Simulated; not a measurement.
# How λ of Cu changes with the meshes

Copper (Cu), cubic, space group Fm3̄m (No. 225), with a = 3.629 Å. Computed with PBE. λ is the coupling constant of electrons and phonons, and the mesh of the coupling is the one on which the scattering of electrons was summed.

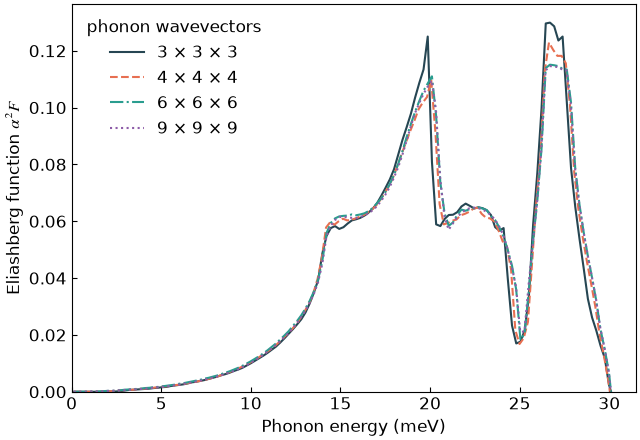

| phonon wavevectors | k-points | mesh of the coupling | λ | resistivity at 300 K (μΩ cm) |
| --- | --- | --- | --- | --- |
| 3 × 3 × 3 | 12 × 12 × 12 | 16 × 16 × 16 | 0.123 | 1.83 |
| 4 × 4 × 4 | 12 × 12 × 12 | 20 × 20 × 20 | 0.124 | 1.83 |
| 6 × 6 × 6 | 24 × 24 × 24 | 36 × 36 × 36 | 0.128 | 1.82 |
| 9 × 9 × 9 | 27 × 27 × 27 | 48 × 48 × 48 | 0.126 | 1.81 |

From the coarsest to the finest set of meshes λ goes from 0.123 to 0.126; the last step changes it by 1.3 %. The table tells which of the meshes change from run to run. How far the last value still is from that of endlessly fine meshes can't be read off these runs.

Run times and hardware (DFPT phonons and electron-phonon coupling, PBE, Cu, 1 atom, cutoff 420 eV), all on 1 × NVIDIA GB200 (shared by up to 2 runs) with 16 threads of Arm Neoverse V2, shared host:

| k-mesh | q-mesh | dense mesh | wall time |
| --- | --- | --- | --- |
| 12×12×12 | 3×3×3 | 16×16×16 | 9 s |
| 12×12×12 | 4×4×4 | 20×20×20 | 15 s |
| 24×24×24 | 6×6×6 | 36×36×36 | 69 s |
| 27×27×27 | 9×9×9 | 48×48×48 | 5.2 min |
